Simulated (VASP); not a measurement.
# HoTl3: vacancies and antisites compared, part 2 of 6

Aim: formation energies of the vacancies and antisites of HoTl3, in the two limits of its composition. The start is a cell from a database of measured crystal structures.

VASP 6.6.1, plane waves and PAW; the level of theory is named at each step.

Still holding for the runs below: The data set Ho_3 holds the 4f electrons frozen in the core, so no f bands or f moments appear. The k-mesh is coarse for a metal.

So far. Step 2 (The host at zero pressure): The start already met the threshold, so nothing moved.

## (3) The perfect supercell

Level of this step: PBEsol, 4f electrons in the core; plane waves and PAW (Tl, Ho_3) (VASP).

System of this step: HoTl3. The structure is cubic, space group Pm-3m (No. 221). Conventional cell: a = 4.666 Å, b = 4.666 Å, c = 4.666 Å, α = 90.00°, β = 90.00°, γ = 90.00°. Nearest to Tl lie 4 Ho at 3.30 Å and 8 Tl at 3.30 Å. Nearest to Ho lie 12 Tl at 3.30 Å. Farther neighbours are not listed.

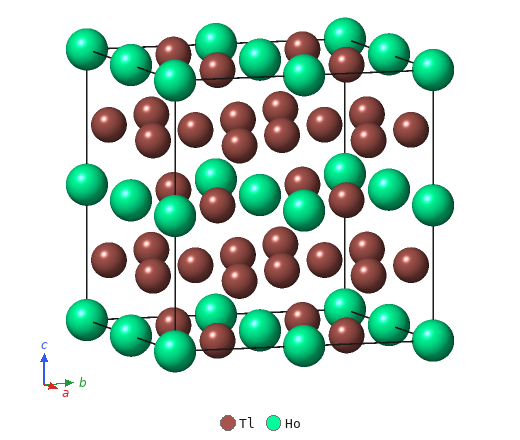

The cell of this step (thallium brown, holmium green). Some periodic images of atoms are drawn too.

The same cell, mesh and cutoff without the defect give the energy to subtract and, in a gapped host, the band edges to count from, so that most errors cancel.

INCAR

```
SYSTEM = HoTl3
PREC = Normal
ENCUT = 300
EDIFF = 1E-05
NELM = 120
ISMEAR = 1
SIGMA = 0.2
LREAL = Auto
ALGO = Fast
GGA = PS
LORBIT = 11
LWAVE = .FALSE.
LCHARG = .FALSE.
KPAR = 4
NCORE = 2
```

POSCAR

```
HoTl3
1.0
    9.3320000000      0.0000000000      0.0000000000
    0.0000000000      9.3320000000      0.0000000000
    0.0000000000      0.0000000000      9.3320000000
Tl Ho
24 8
Direct
    0.2500000000      0.2500000000      0.0000000000
    0.2500000000      0.2500000000      0.5000000000
    0.2500000000      0.7500000000      0.0000000000
    0.2500000000      0.7500000000      0.5000000000
    0.7500000000      0.2500000000      0.0000000000
    0.7500000000      0.2500000000      0.5000000000
    0.7500000000      0.7500000000      0.0000000000
    0.7500000000      0.7500000000      0.5000000000
    0.2500000000      0.0000000000      0.2500000000
    0.2500000000      0.0000000000      0.7500000000
    0.2500000000      0.5000000000      0.2500000000
    0.2500000000      0.5000000000      0.7500000000
    0.7500000000      0.0000000000      0.2500000000
    0.7500000000      0.0000000000      0.7500000000
    0.7500000000      0.5000000000      0.2500000000
    0.7500000000      0.5000000000      0.7500000000
    0.0000000000      0.2500000000      0.2500000000
    0.0000000000      0.2500000000      0.7500000000
    0.0000000000      0.7500000000      0.2500000000
    0.0000000000      0.7500000000      0.7500000000
    0.5000000000      0.2500000000      0.2500000000
    0.5000000000      0.2500000000      0.7500000000
    0.5000000000      0.7500000000      0.2500000000
    0.5000000000      0.7500000000      0.7500000000
    0.0000000000      0.0000000000      0.0000000000
    0.0000000000      0.0000000000      0.5000000000
    0.0000000000      0.5000000000      0.0000000000
    0.0000000000      0.5000000000      0.5000000000
    0.5000000000      0.0000000000      0.0000000000
    0.5000000000      0.0000000000      0.5000000000
    0.5000000000      0.5000000000      0.0000000000
    0.5000000000      0.5000000000      0.5000000000
```

KPOINTS

```
Automatic mesh
0
Monkhorst-Pack
3 3 3
0 0 0
```

PAW data sets: Tl and Ho_3 (PBE family, release 64).

On the command line:

```sh
> mpirun -np 8 vasp_std
```

Log:

```text
[banner, memory and clock lines left out]
running    8 mpi-ranks, on    1 nodes
 distrk:  each k-point on    2 cores,    4 groups
 distr:  one band on    2 cores,    1 groups

 POSCAR found type information on POSCAR TlHo
 POSCAR found :  2 types and      32 ions
 [... a notice as in an earlier step ...]

 LDA part: xc-table for (Slater+PW92), standard interpolation
 POSCAR, INCAR and KPOINTS ok, starting setup
 FFT: planning ... GRIDC
 FFT: planning ... GRID_SOFT
 FFT: planning ... GRID
 WAVECAR not read
 entering main loop
       N       E                     dE             d eps       ncg     rms          rms(c)
DAV:   1     0.954118584011E+03    0.95412E+03   -0.35005E+04   904   0.869E+02
DAV:   2     0.224523009803E+02   -0.93167E+03   -0.90743E+03  1224   0.367E+02
DAV:   3    -0.104822758161E+03   -0.12728E+03   -0.12279E+03  1256   0.144E+02
DAV:   4    -0.112702457582E+03   -0.78797E+01   -0.75140E+01  1216   0.345E+01
DAV:   5    -0.113277556974E+03   -0.57510E+00   -0.56117E+00  1264   0.938E+00    0.476E+01
RMM:   6    -0.112328380842E+03    0.94918E+00   -0.45807E-01   965   0.360E+00    0.284E+01
RMM:   7    -0.111804715338E+03    0.52367E+00   -0.14733E+00  1136   0.382E+00    0.795E-01
RMM:   8    -0.111827543750E+03   -0.22828E-01   -0.26036E-01  1239   0.136E+00    0.306E-01
RMM:   9    -0.111835414778E+03   -0.78710E-02   -0.82673E-02  1283   0.712E-01    0.134E-01
RMM:  10    -0.111837863668E+03   -0.24489E-02   -0.30963E-02  1211   0.354E-01    0.489E-02
RMM:  11    -0.111839640186E+03   -0.17765E-02   -0.18294E-02  1216   0.220E-01    0.239E-02
RMM:  12    -0.111840473782E+03   -0.83360E-03   -0.83781E-03  1058   0.121E-01    0.549E-02
RMM:  13    -0.111841051325E+03   -0.57754E-03   -0.57180E-03  1032   0.921E-02    0.106E-01
RMM:  14    -0.111841356788E+03   -0.30546E-03   -0.31366E-03   949   0.729E-02    0.860E-02
RMM:  15    -0.111841568291E+03   -0.21150E-03   -0.21456E-03   855   0.562E-02    0.811E-02
RMM:  16    -0.111841688360E+03   -0.12007E-03   -0.11863E-03   821   0.425E-02    0.975E-02
RMM:  17    -0.111841760595E+03   -0.72235E-04   -0.81738E-04   779   0.312E-02    0.528E-02
RMM:  18    -0.111841804300E+03   -0.43704E-04   -0.43954E-04   754   0.273E-02    0.532E-02
RMM:  19    -0.111841832667E+03   -0.28368E-04   -0.30635E-04   723   0.201E-02    0.341E-02
RMM:  20    -0.111841846262E+03   -0.13595E-04   -0.16470E-04   687   0.207E-02    0.310E-03
RMM:  21    -0.111841857179E+03   -0.10917E-04   -0.11405E-04   666   0.191E-02    0.121E-03
RMM:  22    -0.111841863441E+03   -0.62615E-05   -0.62647E-05   645   0.145E-02
   1 F= -.11184186E+03 E0= -.11185061E+03  d E =0.262539E-01
```

Elapsed: 16 s, on 8 MPI ranks of AMD EPYC 9R45, shared host; peak memory 1.6 GiB.

Parts of OUTCAR (step 3):

```text
  LATTYP: Found a simple cubic cell.
 ALAT       =     9.3320000000

The static configuration has the point symmetry O_h .

 Found      4 irreducible k-points:

   k-points           NKPTS =      4   k-points in BZ     NKDIM =      4   number of bands    NBANDS=     89

   dimension x,y,z NGX =    40 NGY =   40 NGZ =   40
   dimension x,y,z NGXF=    80 NGYF=   80 NGZF=   80

   ENCUT  =  300.0 eV  22.05 Ry    4.70 a.u.  13.18 13.18 13.18*2*pi/ulx,y,z

   NELECT =     144.0000    total number of electrons

 E-fermi :   5.2157

 k-point     1 :       0.0000    0.0000    0.0000
  band No.  band energies     occupation
    ...
     69       4.9828      2.06972
     70       4.9828      2.06972
     71       4.9828      2.06972
     72       4.9828      2.06972
     73       4.9828      2.06972
     74       6.1280     -0.00000
     75       6.1286     -0.00000
     76       6.1304     -0.00000
     77       6.3830     -0.00000
     78       6.3847     -0.00000
    ...

 k-point     2 :       0.3333    0.0000    0.0000
  band No.  band energies     occupation
    ...
     70       4.8754      2.03697
     71       4.8754      2.03697
     72       5.0845      1.88714
     73       5.2562      0.66492
     74       5.2562      0.66485
     75       5.5255     -0.05086
     76       5.6621     -0.00705
     77       5.6623     -0.00702
     78       6.0365     -0.00000
     79       6.0375     -0.00000
    ...

  Total       -0.3751192     -0.3751192     -0.3751192     -0.0000000      0.0000000     -0.0000000
  in kB       -0.7395299     -0.7395299     -0.7395299     -0.0000000      0.0000000     -0.0000000
  external PRESSURE =      -0.7395299 kB  Pullay stress =       0.0000000 kB

  energy-cutoff  :      300.00
  volume of cell :      812.69
      direct lattice vectors                 reciprocal lattice vectors
     9.332000000  0.000000000  0.000000000     0.107158165  0.000000000  0.000000000
     0.000000000  9.332000000  0.000000000     0.000000000  0.107158165  0.000000000
     0.000000000  0.000000000  9.332000000     0.000000000  0.000000000  0.107158165

 POSITION                                       TOTAL-FORCE (eV/Angst)
 -----------------------------------------------------------------------------------
      2.33300      2.33300      0.00000        -0.000000      0.000000      0.000000
      2.33300      2.33300      4.66600         0.000000     -0.000000     -0.000000
      2.33300      6.99900      0.00000        -0.000000     -0.000000     -0.000000
      2.33300      6.99900      4.66600        -0.000000      0.000000      0.000000
      6.99900      2.33300      0.00000         0.000000      0.000000     -0.000000
      6.99900      2.33300      4.66600         0.000000     -0.000000      0.000000
      6.99900      6.99900      0.00000         0.000000      0.000000      0.000000
      6.99900      6.99900      4.66600         0.000000      0.000000     -0.000000
      2.33300      0.00000      2.33300        -0.000000     -0.000000      0.000000
      2.33300      0.00000      6.99900        -0.000000      0.000000     -0.000000
      2.33300      4.66600      2.33300         0.000000     -0.000000     -0.000000
      2.33300      4.66600      6.99900         0.000000      0.000000      0.000000
      6.99900      0.00000      2.33300         0.000000      0.000000      0.000000
      6.99900      0.00000      6.99900         0.000000     -0.000000     -0.000000
      6.99900      4.66600      2.33300        -0.000000      0.000000     -0.000000
      6.99900      4.66600      6.99900         0.000000      0.000000      0.000000
      0.00000      2.33300      2.33300         0.000000     -0.000000      0.000000
      0.00000      2.33300      6.99900         0.000000     -0.000000     -0.000000
      0.00000      6.99900      2.33300         0.000000      0.000000      0.000000
      0.00000      6.99900      6.99900        -0.000000      0.000000     -0.000000
      4.66600      2.33300      2.33300        -0.000000     -0.000000     -0.000000
      4.66600      2.33300      6.99900         0.000000      0.000000     -0.000000
      4.66600      6.99900      2.33300         0.000000      0.000000     -0.000000
      4.66600      6.99900      6.99900        -0.000000     -0.000000      0.000000
      0.00000      0.00000      0.00000        -0.000000     -0.000000      0.000000
      0.00000      0.00000      4.66600        -0.000000     -0.000000      0.000000
      0.00000      4.66600      0.00000         0.000000     -0.000000     -0.000000
      0.00000      4.66600      4.66600        -0.000000      0.000000      0.000000
      4.66600      0.00000      0.00000        -0.000000      0.000000      0.000000
      4.66600      0.00000      4.66600         0.000000      0.000000      0.000000
      4.66600      4.66600      0.00000         0.000000     -0.000000     -0.000000
      4.66600      4.66600      4.66600         0.000000     -0.000000     -0.000000
 -----------------------------------------------------------------------------------
    total drift:                                0.000000      0.000000     -0.000000

  FREE ENERGIE OF THE ION-ELECTRON SYSTEM (eV)
  ---------------------------------------------------
  free  energy   TOTEN  =      -111.8418634405 eV

  energy  without entropy=     -111.8681172911  energy(sigma->0) =     -111.85061472

 total charge
# of ion       s       p       d       tot
------------------------------------------
    1        1.558   1.019   0.107   2.684
    2        1.558   1.019   0.107   2.684
    3        1.558   1.019   0.107   2.684
    4        1.558   1.019   0.107   2.684
    5        1.558   1.019   0.107   2.684
    6        1.558   1.019   0.107   2.684
    7        1.558   1.019   0.107   2.684
    8        1.558   1.019   0.107   2.684
    9        1.558   1.019   0.107   2.684
   10        1.558   1.019   0.107   2.684
   11        1.558   1.019   0.107   2.684
   12        1.558   1.019   0.107   2.684
   13        1.558   1.019   0.107   2.684
   14        1.558   1.019   0.107   2.684
   15        1.558   1.019   0.107   2.684
   16        1.558   1.019   0.107   2.684
   17        1.558   1.019   0.107   2.684
   18        1.558   1.019   0.107   2.684
   19        1.558   1.019   0.107   2.684
   20        1.558   1.019   0.107   2.684
   21        1.558   1.019   0.107   2.684
   22        1.558   1.019   0.107   2.684
   23        1.558   1.019   0.107   2.684
   24        1.558   1.019   0.107   2.684
   25        0.309   6.438   1.131   7.879
   26        0.309   6.438   1.131   7.879
   27        0.309   6.438   1.131   7.879
   28        0.309   6.438   1.131   7.879
   29        0.309   6.438   1.131   7.879
   30        0.309   6.438   1.131   7.879
   31        0.309   6.438   1.131   7.879
   32        0.309   6.438   1.131   7.879
--------------------------------------------------
tot         39.857  75.969  11.624 127.451

[... 1 part as in an earlier step ...]

[... 5 further parts left out ...]
```

This step gave:

```
electronic cycles       : 22
electrons               : 144
free energy (TOTEN)     : -111.8419 eV
energy at zero smearing : -111.8506 eV
Fermi energy            : 5.216 eV
```

The host is treated as a metal, as its relaxation found a gap under 0.3 eV or none, and only the neutral defect is run.

(Continued in part 3 of 6.)

[Lines on the potential files, build, host, timing and source positions are cut from VASP's logs without a mark.]

[Logs are printed without paths, hosts, clocks, repeated set-up lines and the standing remarks that a program may print on its own settings, such as how far it seeks lower states.]

[Hosts, paths, dates, database ids (printed as entryN), source tags and the programs' standing remarks are cut or masked in the printed files.]

[Runs that stopped without an error message from VASP are left out.]

[In band tables of VASP the shares of atoms and orbitals are scaled to a sum of 1 inside the atoms' spheres.]
